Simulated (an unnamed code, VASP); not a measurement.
# Cross-check of TiClO between VASP and the unnamed code

Wanted: the spread between two codes on one cell, functional and k mesh.

Program: the unnamed code. Level of theory: plane waves, with VASP 6.6.1 beside it; band structure at LDA, band structure at r2SCAN and band structure at r2SCAN, DFT+U. Results are calculated unless marked as measured.

In doubt: warnings of the run leave room for a lower electronic state, so energies may not be the lowest and differences between runs may mislead.

### 1. Starting point

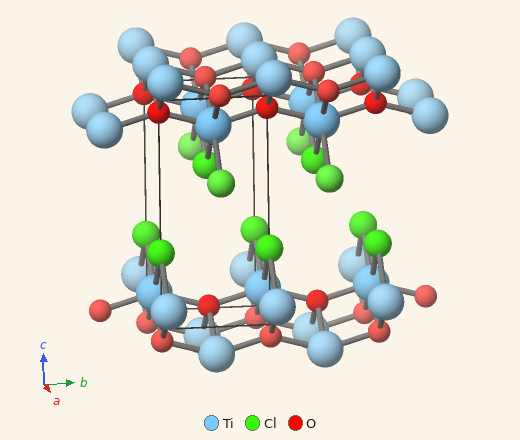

The cell as given, slightly off an axis (titanium blue, chlorine green, oxygen red). 1×2×1 cells are drawn. Some periodic images of atoms are drawn too.

### 2. VASP: band structure, LDA

Levels along a path test the potential and the projectors away from the mesh points.

Lines of VASP's logs that name or quote its potential files are left out.

INCAR reads:

```
SYSTEM = TiClO
PREC = Accurate
ENCUT = 460
EDIFF = 1E-06
NELM = 100
ISMEAR = 0
SIGMA = 0.03
LREAL = .FALSE.
ALGO = Normal
GGA = CA
NBANDS = 44
ISPIN = 2
MAGMOM = 1 -1 0 0 0 0
LASPH = .TRUE.
LMAXMIX = 4
LORBIT = 11
LWAVE = .FALSE.
LCHARG = .FALSE.
KPAR = 8
```

POSCAR reads:

```
TiClO
1.0
    3.3610000000      0.0000000000      0.0000000000
    0.0000000000      3.7860000000      0.0000000000
    0.0000000000      0.0000000000      8.0450000000
Ti Cl O
2 2 2
Direct
    0.5000000000      0.0000000000      0.1182187641
    0.0000000000      0.5000000000      0.8817812359
    0.0000000000      0.0000000000      0.3321543223
    0.5000000000      0.5000000000      0.6678456777
    0.5000000000      0.5000000000      0.0514267885
    0.0000000000      0.0000000000      0.9485732115
```

KPOINTS reads:

```
Automatic mesh
0
Gamma
6 6 4
0 0 0
```

KPOINTS_OPT reads:

```
Line mode
8
Line-mode
Reciprocal
  0.00000000   0.00000000   0.00000000 GAMMA
  0.50000000   0.00000000   0.00000000 X

  0.50000000   0.00000000   0.00000000 X
  0.50000000   0.50000000   0.00000000 S

  0.50000000   0.50000000   0.00000000 S
  0.00000000   0.50000000   0.00000000 Y

  0.00000000   0.50000000   0.00000000 Y
  0.00000000   0.00000000   0.00000000 GAMMA

  0.00000000   0.00000000   0.00000000 GAMMA
  0.00000000   0.00000000   0.50000000 Z

  0.00000000   0.00000000   0.50000000 Z
  0.50000000   0.00000000   0.50000000 U

  0.50000000   0.00000000   0.50000000 U
  0.50000000   0.50000000   0.50000000 R

  0.50000000   0.50000000   0.50000000 R
  0.00000000   0.50000000   0.50000000 T

  0.00000000   0.50000000   0.50000000 T
  0.00000000   0.00000000   0.50000000 Z

  0.00000000   0.50000000   0.00000000 Y
  0.00000000   0.50000000   0.50000000 T

  0.50000000   0.00000000   0.50000000 U
  0.50000000   0.00000000   0.00000000 X

  0.50000000   0.50000000   0.00000000 S
  0.50000000   0.50000000   0.50000000 R
```

Potentials, in the order of the species: Ti_sv, Cl and O (LDA family, release 64).

Run with:

```
> mpirun -np 8 vasp_std
```

Numbers of over 12 decimals in the logs are rounded to 6 here.

The program printed:

```text
[banner, memory and clock lines left out]
running    8 mpi-ranks, on    1 nodes
 distrk:  each k-point on    1 cores,    8 groups
 distr:  one band on    1 cores,    1 groups

 POSCAR found type information on POSCAR TiClO
 POSCAR found :  3 types and       6 ions
|                                                                             |
|           W    W    AA    RRRRR   N    N  II  N    N   GGGG   !!!           |
|           W    W   A  A   R    R  NN   N  II  NN   N  G    G  !!!           |
|           W    W  A    A  R    R  N N  N  II  N N  N  G       !!!           |
|           W WW W  AAAAAA  RRRRR   N  N N  II  N  N N  G  GGG   !            |
|           WW  WW  A    A  R   R   N   NN  II  N   NN  G    G                |
|           W    W  A    A  R    R  N    N  II  N    N   GGGG   !!!           |
|                                                                             |
|     For optimal performance we recommend to set                             |
|       NCORE = 2 up to number-of-cores-per-socket                            |
|     NCORE specifies how many cores store one orbital (NPAR=cpu/NCORE).      |
|     This setting can greatly improve the performance of VASP for DFT.       |
|     The default, NCORE=1 might be grossly inefficient on modern             |
|     multi-core architectures or massively parallel machines. Do your        |
|     Unfortunately you need to use the default for GW and RPA                |
|     calculations (for HF NCORE is supported but not extensively tested      |
|     yet).                                                                   |
|                                                                             |

 LDA part: xc-table for (Slater(with rela. corr.)+CA(PZ))
 , standard interpolation
 POSCAR, INCAR and KPOINTS ok, starting setup
 FFT: planning ... GRIDC
 FFT: planning ... GRID_SOFT
 FFT: planning ... GRID
 WAVECAR not read
 entering main loop
       N       E                     dE             d eps       ncg     rms          rms(c)
DAV:   1     0.566285023891E+03    0.56629E+03   -0.21486E+04  8448   0.110E+03
DAV:   2     0.210138115140E+02   -0.54527E+03   -0.50684E+03  8668   0.354E+02
DAV:   3    -0.503924326482E+02   -0.71406E+02   -0.69817E+02 11356   0.129E+02
DAV:   4    -0.557719781046E+02   -0.53795E+01   -0.53285E+01 12972   0.308E+01
DAV:   5    -0.560059398433E+02   -0.23396E+00   -0.23382E+00 11196   0.471E+00    0.230E+01
DAV:   6    -0.474602339913E+02    0.85457E+01   -0.26360E+01 10520   0.433E+01    0.896E+00
DAV:   7    -0.471434357271E+02    0.31680E+00   -0.43285E+00  9496   0.155E+01    0.676E+00
DAV:   8    -0.470288281723E+02    0.11461E+00   -0.85293E-01 10596   0.587E+00    0.160E+00
DAV:   9    -0.470235668456E+02    0.52613E-02   -0.83054E-02 10788   0.215E+00    0.730E-01
DAV:  10    -0.470196533434E+02    0.39135E-02   -0.16147E-02 10336   0.990E-01    0.391E-01
DAV:  11    -0.470200186276E+02   -0.36528E-03   -0.30816E-03 10804   0.308E-01    0.203E-01
DAV:  12    -0.470197739755E+02    0.24465E-03   -0.62332E-04  9912   0.189E-01    0.540E-02
DAV:  13    -0.470197570789E+02    0.16897E-04   -0.82313E-05 11440   0.578E-02    0.220E-02
DAV:  14    -0.470197580393E+02   -0.96045E-06   -0.11875E-05  9928   0.253E-02    0.136E-02
DAV:  15    -0.470197585262E+02   -0.48685E-06   -0.21338E-06  7704   0.809E-03
   1 F= -.47019759E+02 E0= -.47018368E+02  d E =-.278201E-02  mag=     0.0000
 Start KPOINTS_OPT (optional k-point list driver)
k-point batch [1-48\96]
       N       E                     dE             ncg
DAV:   1    -0.318757332894E+04   -0.46896E+05     8460
DAV:   2    -0.281700337992E+05   -0.24982E+05     8800
DAV:   3    -0.314156115808E+05   -0.32456E+04    11240
DAV:   4    -0.316988856168E+05   -0.28327E+03    13008
DAV:   5    -0.317118468431E+05   -0.12961E+02    10984
DAV:   6    -0.317119690806E+05   -0.12224E+00    11128
DAV:   7    -0.317119730485E+05   -0.39679E-02    10980
DAV:   8    -0.317119730913E+05   -0.42746E-04    10604
DAV:   9    -0.317119730923E+05   -0.99085E-06     7044
k-point batch [49-96\96]
       N       E                     dE             ncg
DAV:   1    -0.331308194023E+04   -0.71048E+05     8448
DAV:   2    -0.282999840609E+05   -0.24987E+05     8768
DAV:   3    -0.315482406071E+05   -0.32483E+04    11304
DAV:   4    -0.318364471565E+05   -0.28821E+03    12668
DAV:   5    -0.318498112544E+05   -0.13364E+02    10840
DAV:   6    -0.318499212655E+05   -0.11001E+00    10748
DAV:   7    -0.318499246461E+05   -0.33806E-02    10768
DAV:   8    -0.318499247007E+05   -0.54558E-04    10232
DAV:   9    -0.318499247026E+05   -0.18527E-05     6940
DAV:  10    -0.318499247028E+05   -0.19656E-06     5916
```

From OUTCAR (step 2):

```text
ion  position               nearest neighbor table
   1  0.500  0.000  0.118-   5 1.97   5 1.97   6 2.16   6 2.16   3 2.41   3 2.41
   2  0.000  0.500  0.882-   6 1.97   6 1.97   5 2.16   5 2.16   4 2.41   4 2.41
   3  0.000  0.000  0.332-   1 2.41   1 2.41
   4  0.500  0.500  0.668-   2 2.41   2 2.41
   5  0.500  0.500  0.051-   1 1.97   1 1.97   2 2.16   2 2.16
   6  0.000  0.000  0.949-   2 1.97   2 1.97   1 2.16   1 2.16

  LATTYP: Found a simple orthorhombic cell.
 ALAT       =     3.3610000000
 B/A-ratio  =     1.1264504612
 C/A-ratio  =     2.3936328474

 Subroutine GETGRP returns: Found  8 space group operations
 (whereof  4 operations were pure point group operations)

The static configuration has the point symmetry C_2v.
 The point group associated with its full space group is D_2h.

 Found     48 irreducible k-points:

   k-points           NKPTS =     48   k-points in BZ     NKDIM =     48   number of bands    NBANDS=     44

   dimension x,y,z NGX =    24 NGY =   28 NGZ =   56
   dimension x,y,z NGXF=    48 NGYF=   56 NGZF=  112

   ENCUT  =  460.0 eV  33.81 Ry    5.81 a.u.   5.88  6.62 14.07*2*pi/ulx,y,z

   NELECT =      50.0000    total number of electrons

 k-points in reciprocal lattice and weights: Automatic mesh
   0.00000000  0.00000000  0.00000000       0.007
   0.16666667  0.00000000  0.00000000       0.014
   0.33333333  0.00000000  0.00000000       0.014
   0.50000000  0.00000000  0.00000000       0.007
   0.00000000  0.16666667  0.00000000       0.014
   0.16666667  0.16666667  0.00000000       0.028
   0.33333333  0.16666667  0.00000000       0.028
   0.50000000  0.16666667  0.00000000       0.014
   0.00000000  0.33333333  0.00000000       0.014
[...]
0.33333333  0.50000000  0.50000000       0.014
   0.50000000  0.50000000  0.50000000       0.007

 average (electrostatic) potential at core
       1 -77.2091       2 -77.2091       3 -95.6661       4 -95.6661       5 -72.8978
       6 -72.8978

 E-fermi :   5.1836

 spin component 1
 k-point     1 :       0.0000    0.0000    0.0000
  band No.  band energies     occupation
    ...
     22       1.1850      1.00000
     23       1.2684      1.00000
     24       1.5409      1.00000
     25       4.6674      1.00000
     26       4.7484      1.00000
     27       5.2853      0.00000
     28       5.8897      0.00000
     29       6.3989      0.00000
     30       6.8486      0.00000
     31       7.1642      0.00000
    ...

 k-point     2 :       0.1667    0.0000    0.0000
  band No.  band energies     occupation
    ...
     22       1.0132      1.00000
     23       1.1023      1.00000
     24       1.3293      1.00000
     25       4.8361      1.00000
     26       5.0379      1.00000
     27       5.6334      0.00000
     28       5.8070      0.00000
     29       6.3069      0.00000
     30       6.7536      0.00000
     31       6.8852      0.00000
    ...

 k-point     3 :       0.3333    0.0000    0.0000
  band No.  band energies     occupation
    ...
     21       0.6824      1.00000
     22       0.7550      1.00000
     23       1.2322      1.00000
     24       1.4372      1.00000
     25       5.0260      1.00000
     26       5.4600      0.00000
     27       5.6636      0.00000
     28       6.0890      0.00000
     29       6.1046      0.00000
     30       6.5114      0.00000
    ...

 k-point     4 :       0.5000    0.0000    0.0000
  band No.  band energies     occupation
    ...
     21       0.5919      1.00000
     22       0.5998      1.00000
     23       1.4048      1.00000
     24       1.4396      1.00000
     25       5.1365      0.98684
     26       5.5986      0.00000
     27       5.6066      0.00000
     28       6.0007      0.00000
     29       6.2244      0.00000
     30       6.3458      0.00000
    ...

 k-point     5 :       0.0000    0.1667    0.0000
  band No.  band energies     occupation
    ...
     22       0.9167      1.00000
     23       1.1725      1.00000
     24       1.3786      1.00000
     25       4.7036      1.00000
     26       5.1316      0.99290
     27       5.2799      0.00000
     28       5.9443      0.00000
     29       5.9630      0.00000
     30       6.3510      0.00000
     31       7.2306      0.00000
    ...

 k-point     6 :       0.1667    0.1667    0.0000
  band No.  band energies     occupation
    ...
     22       0.7832      1.00000
     23       1.1284      1.00000
     24       1.2001      1.00000
     25       5.0668      1.00000
     26       5.1299      0.99438
     27       5.6433      0.00000
     28       5.7843      0.00000
     29       5.9161      0.00000
     30       6.2775      0.00000
     31       6.9531      0.00000
    ...

  Total       -6.0069459     -3.1667667     -3.6375416      0.0000000      0.0000000      0.0000000
  in kB      -94.0132643    -49.5623034    -56.9302878      0.0000000      0.0000000      0.0000000
  external PRESSURE =     -66.8352852 kB  Pullay stress =       0.0000000 kB

  energy-cutoff  :      460.00
  volume of cell :      102.37
      direct lattice vectors                 reciprocal lattice vectors
     3.361000000  0.000000000  0.000000000     0.297530497  0.000000000  0.000000000
     0.000000000  3.786000000  0.000000000     0.000000000  0.264131009  0.000000000
     0.000000000  0.000000000  8.045000000     0.000000000  0.000000000  0.124300808

 POSITION                                       TOTAL-FORCE (eV/Angst)
 -----------------------------------------------------------------------------------
      1.68050      0.00000      0.95107         0.000000      0.000000     -0.481843
      0.00000      1.89300      7.09393         0.000000      0.000000      0.481843
      0.00000      0.00000      2.67218         0.000000      0.000000     -0.372144
      1.68050      1.89300      5.37282         0.000000      0.000000      0.372144
      1.68050      1.89300      0.41373         0.000000      0.000000      0.088323
      0.00000      0.00000      7.63127         0.000000      0.000000     -0.088323
 -----------------------------------------------------------------------------------
    total drift:                                0.000000      0.000000      0.000000

  FREE ENERGIE OF THE ION-ELECTRON SYSTEM (eV)
  ---------------------------------------------------
  free  energy   TOTEN  =       -47.0197585262 eV

  energy  without entropy=      -47.0169765187  energy(sigma->0) =      -47.01836752

 total charge
# of ion       s       p       d       tot
------------------------------------------
    1        2.171   6.177   1.877  10.226
    2        2.171   6.177   1.877  10.226
    3        1.598   3.508   0.000   5.106
    4        1.598   3.508   0.000   5.106
    5        1.558   3.483   0.000   5.041
    6        1.558   3.483   0.000   5.041
--------------------------------------------------
tot         10.655  26.336   3.754  40.745

 magnetization (x)
# of ion       s       p       d       tot
------------------------------------------
    1        0.004   0.004   0.573   0.581
    2       -0.004  -0.004  -0.573  -0.581
    3       -0.000   0.000   0.000   0.000
    4        0.000  -0.000   0.000  -0.000
    5       -0.001  -0.024   0.000  -0.025
    6        0.001   0.024   0.000   0.025
--------------------------------------------------
tot          0.000   0.000   0.000   0.000

[... 1 further part left out ...]
```

The run ends at a pressure of -6.68 GPa, with forces up to 0.48 eV/Å.

(Continued in part 2 of 3.)

[Lines on the potential files, build, host, timing and source positions are cut from VASP's logs without a mark.]

[Logs are printed without paths, hosts, clocks, repeated set-up lines and the standing remarks that a program may print on its own settings, such as how far it seeks lower states.]

[Hosts, paths, dates, database ids (printed as entryN), source tags and the programs' standing remarks are cut or masked in the printed files.]
